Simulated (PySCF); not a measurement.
# CAM-B3LYP/def2-TZVP run of C4H8 (trans-2-butene)

Aim: the vertical ionisation energy of C4H8 (trans-2-butene) at CAM-B3LYP/def2-TZVP, from 2 runs. 

The calculation is run with PySCF 2.14.0.

## Step 1: Starting point

C4H8: 12 atoms, total charge 0, spin state singlet. SMILES: `C/C=C/C`. The coordinates come from a GFN2-xTB relaxation.

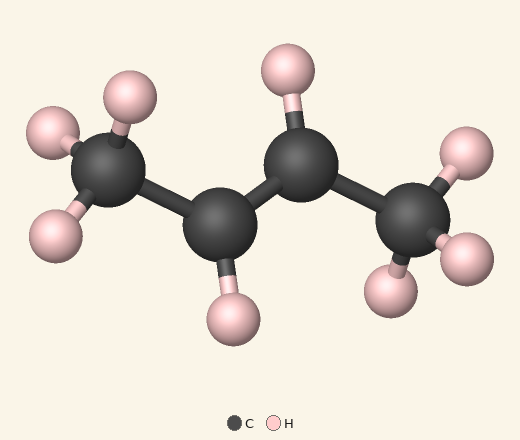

The structure, seen from a chosen angle (carbon dark grey, hydrogen pink).

## Step 2: The energy at CAM-B3LYP/def2-TZVP

The input, input.py:

```python
from pyscf import gto, dft

mol = gto.Mole()
mol.atom = '''
C       -1.369940       1.360840       0.262160
C       -0.656260       0.074470      -0.024510
C        0.657810      -0.073440       0.025720
C        1.369430      -1.361000      -0.262180
H       -2.445110       1.238940       0.163390
H       -1.153520       1.704200       1.273480
H       -1.047290       2.141630      -0.426230
H       -1.276730      -0.773220      -0.285930
H        1.279380       0.773070       0.287650
H        1.172450      -1.689210      -1.282490
H        2.442970      -1.247690      -0.139420
H        1.026810      -2.148600       0.408350
'''
mol.basis = 'def2-tzvp'
mol.spin = 0
mol.verbose = 4
mol.max_memory = 1860
mol.build()

mf = dft.RKS(mol)
mf.xc = 'cam-b3lyp'
mf.conv_tol = 1e-10
mf.grids.level = 2
mf.kernel()
if not mf.converged:
    mf = mf.newton().run(mf.mo_coeff, mf.mo_occ)

etot = mf.e_tot
print('E(%s) = %.9f' % ('CAM-B3LYP', etot))
```

Started as:

```bash
$ OMP_NUM_THREADS=1 python input.py
```

What it wrote:

```text
PySCF version 2.14.0

[INPUT] num. atoms = 12
[INPUT] num. electrons = 32
[INPUT] charge = 0
[INPUT] spin (= nelec alpha-beta = 2S) = 0
[INPUT] symmetry False subgroup None
[INPUT] Mole.unit = angstrom
[INPUT] Symbol           X                Y                Z      unit          X                Y                Z       unit  Magmom
[INPUT]  1 C     -1.369940000000   1.360840000000   0.262160000000 AA   -2.588811407087   2.571614899353   0.495410600816 Bohr   0.0
[INPUT]  2 C     -0.656260000000   0.074470000000  -0.024510000000 AA   -1.240151666507   0.140727904496  -0.046317187313 Bohr   0.0
[INPUT]  3 C      0.657810000000  -0.073440000000   0.025720000000 AA    1.243080742000  -0.138781486588   0.048603755924 Bohr   0.0
[INPUT]  4 C      1.369430000000  -1.361000000000  -0.262180000000 AA    2.587847646763  -2.571917255533  -0.495448395338 Bohr   0.0
[INPUT]  5 H     -2.445110000000   1.238940000000   0.163390000000 AA   -4.620588244435   2.341257284769   0.308762351493 Bohr   0.0
[INPUT]  6 H     -1.153520000000   1.704200000000   1.273480000000 AA   -2.179836879208   3.220471261484   2.406528425111 Bohr   0.0
[INPUT]  7 H     -1.047290000000   2.141630000000  -0.426230000000 AA   -1.979091272996   4.047094160152  -0.805457966073 Bohr   0.0
[INPUT]  8 H     -1.276730000000  -0.773220000000  -0.285930000000 AA   -2.412670035016  -1.461174034036  -0.540329390797 Bohr   0.0
[INPUT]  9 H      1.279380000000   0.773070000000   0.287650000000 AA    2.417677809246   1.460890575118   0.543579719731 Bohr   0.0
[INPUT] 10 H      1.172450000000  -1.689210000000  -1.282490000000 AA    2.215609394746  -3.192144266877  -2.423554857493 Bohr   0.0
[INPUT] 11 H      2.442970000000  -1.247690000000  -0.139420000000 AA    4.616544230529  -2.357792388359  -0.263465616287 Bohr   0.0
[INPUT] 12 H      1.026810000000  -2.148600000000   0.408350000000 AA    1.940389681965  -4.060265551240   0.771669662966 Bohr   0.0

nuclear repulsion = 116.40306901085
number of shells = 76
number of NR pGTOs = 248
number of NR cGTOs = 172
basis = def2-tzvp
ecp = {}

******** <class 'pyscf.dft.rks.RKS'> ********
method = RKS
initial guess = minao
damping factor = 0
level_shift factor = 0
DIIS = <class 'pyscf.scf.diis.CDIIS'>
diis_start_cycle = 1
diis_space = 8
diis_damp = 0
SCF conv_tol = 1e-10
SCF conv_tol_grad = None
SCF max_cycles = 50
direct_scf = True
direct_scf_tol = 1e-13
XC library pyscf.dft.libxc version 7.0.0
    S. Lehtola, C. Steigemann, M. J.T. Oliveira, and M. A.L. Marques.,  SoftwareX 7, 1–5 (2018)
XC functionals = cam-b3lyp
    T. Yanai, D. P. Tew, and N. C. Handy.,  Chem. Phys. Lett. 393, 51 (2004)
radial grids:
    Treutler-Ahlrichs [JCP 102, 346 (1995); DOI:10.1063/1.469408] (M4) radial grids

becke partition: Becke, JCP 88, 2547 (1988); DOI:10.1063/1.454033
pruning grids: <function nwchem_prune>
grids dens level: 2
symmetrized grids: False
atomic radii adjust function: <function treutler_atomic_radii_adjust>
small_rho_cutoff = 0
Set gradient conv threshold to 1e-05
Initial guess from minao.
tot grids = 87808
init E= -157.490930720763
  HOMO = -0.281212161471899  LUMO = -0.0427673569313924  gap/eV = 6.48841
cycle= 1 E= -157.15255868099  delta_E= 0.338  |g|= 0.301  |ddm|= 2.34
  HOMO = -0.252732500422642  LUMO = 0.0845582966603111  gap/eV = 9.17815
cycle= 2 E= -157.16355155475  delta_E= -0.011  |g|= 0.232  |ddm|= 0.377
  HOMO = -0.302328095431761  LUMO = 0.0498130392021885  gap/eV = 9.58225
cycle= 3 E= -157.177108960821  delta_E= -0.0136  |g|= 0.0184  |ddm|= 0.181
  HOMO = -0.298981430766222  LUMO = 0.0533560839685414  gap/eV = 9.58759
cycle= 4 E= -157.17721679736  delta_E= -0.000108  |g|= 0.00376  |ddm|= 0.0268
  HOMO = -0.299497725369704  LUMO = 0.0528748248379429  gap/eV = 9.58855
cycle= 5 E= -157.17722012628  delta_E= -3.33e-06  |g|= 0.00167  |ddm|= 0.00603
  HOMO = -0.29926859808398  LUMO = 0.0530542479509499  gap/eV = 9.58719
cycle= 6 E= -157.177220826693  delta_E= -7e-07  |g|= 0.000288  |ddm|= 0.00136
  HOMO = -0.299282309030932  LUMO = 0.0530598278200713  gap/eV = 9.58772
cycle= 7 E= -157.177220855024  delta_E= -2.83e-08  |g|= 3.94e-05  |ddm|= 0.000582
  HOMO = -0.299284356709553  LUMO = 0.0530585072172087  gap/eV = 9.58774
cycle= 8 E= -157.177220855926  delta_E= -9.02e-10  |g|= 1.6e-05  |ddm|= 0.000123
  HOMO = -0.299284723412619  LUMO = 0.053058541629813  gap/eV = 9.58775
cycle= 9 E= -157.17722085598  delta_E= -5.43e-11  |g|= 8.6e-06  |ddm|= 1.9e-05
  HOMO = -0.299284840019435  LUMO = 0.0530585712518992  gap/eV = 9.58775
Extra cycle  E= -157.177220855969  delta_E= 1.18e-11  |g|= 1.14e-05  |ddm|= 1.21e-05
converged SCF energy = -157.177220855969
E(CAM-B3LYP) = -157.177220856
```

Wall time 68 s (1 thread of Arm Neoverse V1, shared host); peak memory 1.4 GiB.

## Step 3: The doublet cation

The input, job.py:

```python
from pyscf import gto, dft

system = gto.Mole()
system.atom = '''
C     -2.588811     2.571615     0.495411
C     -1.240152     0.140728    -0.046317
C      1.243081    -0.138781     0.048604
C      2.587848    -2.571917    -0.495448
H     -4.620588     2.341257     0.308762
H     -2.179837     3.220471     2.406528
H     -1.979091     4.047094    -0.805458
H     -2.412670    -1.461174    -0.540329
H      2.417678     1.460891     0.543580
H      2.215609    -3.192144    -2.423555
H      4.616544    -2.357792    -0.263466
H      1.940390    -4.060266     0.771670
'''
system.max_memory = 1860
system.basis = 'def2-tzvp'
system.unit = 'bohr'
system.charge = 1
system.spin = 1
system.verbose = 4
system.build()

mf = dft.UKS(system)
mf.xc = 'cam-b3lyp'
mf.grids.level = 2
mf.conv_tol = 1e-10
mf.kernel()
if not mf.converged:
    mf = mf.newton().run(mf.mo_coeff, mf.mo_occ)

etot = mf.e_tot
print('Final energy', etot)
```

Started as:

```bash
$ OMP_NUM_THREADS=1 python job.py
```

What it wrote:

```text
PySCF version 2.14.0

[INPUT] num. atoms = 12
[INPUT] num. electrons = 31
[INPUT] charge = 1
[INPUT] spin (= nelec alpha-beta = 2S) = 1
[INPUT] symmetry False subgroup None
[INPUT] Mole.unit = bohr
[INPUT] Symbol           X                Y                Z      unit          X                Y                Z       unit  Magmom
[INPUT]  1 C     -1.369939784579   1.360840053260   0.262160211239 AA   -2.588811000000   2.571615000000   0.495411000000 Bohr   0.0
[INPUT]  2 C     -0.656260176477   0.074470050538  -0.024509900878 AA   -1.240152000000   0.140728000000  -0.046317000000 Bohr   0.0
[INPUT]  3 C      0.657810136528  -0.073439742509   0.025720129160 AA    1.243081000000  -0.138781000000   0.048604000000 Bohr   0.0
[INPUT]  4 C      1.369430186925  -1.360999864778  -0.262179790796 AA    2.587848000000  -2.571917000000  -0.495448000000 Bohr   0.0
[INPUT]  5 H     -2.445109870650   1.238939849307   0.163389813998 AA   -4.620588000000   2.341257000000   0.308762000000 Bohr   0.0
[INPUT]  6 H     -1.153520063920   1.704199861629   1.273479775041 AA   -2.179837000000   3.220471000000   2.406528000000 Bohr   0.0
[INPUT]  7 H     -1.047289855537   2.141629915251  -0.426230017953 AA   -1.979091000000   4.047094000000  -0.805458000000 Bohr   0.0
[INPUT]  8 H     -1.276729981470  -0.773219981989  -0.285929793199 AA   -2.412670000000  -1.461174000000  -0.540329000000 Bohr   0.0
[INPUT]  9 H      1.279380100943   0.773070224838   0.287650148312 AA    2.417678000000   1.460891000000   0.543580000000 Bohr   0.0
[INPUT] 10 H      1.172449791109  -1.689209858775  -1.282490075411 AA    2.215609000000  -3.192144000000  -2.423555000000 Bohr   0.0
[INPUT] 11 H      2.442969878009  -1.247689794489  -0.139420203052 AA    4.616544000000  -2.357792000000  -0.263466000000 Bohr   0.0
[INPUT] 12 H      1.026810168297  -2.148600237473   0.408350178351 AA    1.940390000000  -4.060266000000   0.771670000000 Bohr   0.0

nuclear repulsion = 116.403067038985
number of shells = 76
number of NR pGTOs = 248
number of NR cGTOs = 172
basis = def2-tzvp
ecp = {}

******** <class 'pyscf.dft.uks.UKS'> ********
method = UKS
initial guess = minao
damping factor = 0
level_shift factor = 0
DIIS = <class 'pyscf.scf.diis.CDIIS'>
diis_start_cycle = 1
diis_space = 8
diis_damp = 0
SCF conv_tol = 1e-10
SCF conv_tol_grad = None
SCF max_cycles = 50
direct_scf = True
direct_scf_tol = 1e-13
number electrons alpha = 16  beta = 15
XC library pyscf.dft.libxc version 7.0.0
    S. Lehtola, C. Steigemann, M. J.T. Oliveira, and M. A.L. Marques.,  SoftwareX 7, 1–5 (2018)
XC functionals = cam-b3lyp
    T. Yanai, D. P. Tew, and N. C. Handy.,  Chem. Phys. Lett. 393, 51 (2004)
radial grids:
    Treutler-Ahlrichs [JCP 102, 346 (1995); DOI:10.1063/1.469408] (M4) radial grids

becke partition: Becke, JCP 88, 2547 (1988); DOI:10.1063/1.454033
pruning grids: <function nwchem_prune>
grids dens level: 2
symmetrized grids: False
atomic radii adjust function: <function treutler_atomic_radii_adjust>
small_rho_cutoff = 0
Set gradient conv threshold to 1e-05
tot grids = 87808
init E= -157.490930483284
[... the frontier-level lines of each cycle are left out ...]


cycle= 1 E= -156.818043509353  delta_E= 0.673  |g|= 0.205  |ddm|= 1.65
cycle= 2 E= -156.829211958779  delta_E= -0.0112  |g|= 0.168  |ddm|= 0.424
cycle= 3 E= -156.843313385783  delta_E= -0.0141  |g|= 0.028  |ddm|= 0.107
cycle= 4 E= -156.84377731354  delta_E= -0.000464  |g|= 0.00516  |ddm|= 0.0509
cycle= 5 E= -156.843808311968  delta_E= -3.1e-05  |g|= 0.00267  |ddm|= 0.00809
cycle= 6 E= -156.84381749271  delta_E= -9.18e-06  |g|= 0.000859  |ddm|= 0.00377
cycle= 7 E= -156.843819253356  delta_E= -1.76e-06  |g|= 0.000205  |ddm|= 0.00179
cycle= 8 E= -156.843819344048  delta_E= -9.07e-08  |g|= 4.96e-05  |ddm|= 0.000441
cycle= 9 E= -156.84381934786  delta_E= -3.81e-09  |g|= 1.42e-05  |ddm|= 9.2e-05
cycle= 10 E= -156.84381934816  delta_E= -3e-10  |g|= 4.48e-06  |ddm|= 2.82e-05
cycle= 11 E= -156.843819348192  delta_E= -3.17e-11  |g|= 1.62e-06  |ddm|= 9.08e-06
Extra cycle  E= -156.843819348194  delta_E= -2.79e-12  |g|= 1.1e-06  |ddm|= 2.3e-06
converged SCF energy = -156.843819348194  <S^2> = 0.75239019  2S+1 = 2.0023888
Final energy -156.84381934819442
```

Run time: 1.7 min. Hardware: 1 thread of Arm Neoverse V1, shared host; peak memory 1.4 GiB.

## Step 4: Outcome

At CAM-B3LYP/def2-TZVP:

| quantity | value |
| --- | --- |
| singlet C4H8: total energy | -157.17722 Eh |
| singlet C4H8: dipole moment | 0.00 D |
| singlet C4H8: HOMO energy | -8.14 eV |
| singlet C4H8: LUMO energy | 1.44 eV |
| singlet C4H8: HOMO–LUMO gap | 9.59 eV |
| doublet cation: total energy | -156.84382 Eh |
| doublet cation: HOMO energy (highest over α and β) | -15.95 eV |
| doublet cation: LUMO energy (lowest over α and β) | -10.01 eV |
| doublet cation: ⟨S²⟩ | 0.752 |
| vertical ionisation energy (to the doublet cation) | 9.072 eV |

What this shows: Removing an electron at fixed nuclei costs 9.07 eV (875 kJ/mol). The negative HOMO energy of the first species, 8.14 eV, lies 0.93 eV below that difference. Mulliken charges (singlet C4H8) run from -0.35 on C1 to +0.12 on H6. Mulliken charges (doublet cation) run from -0.37 on C4 to +0.22 on H9; they depend strongly on the basis.
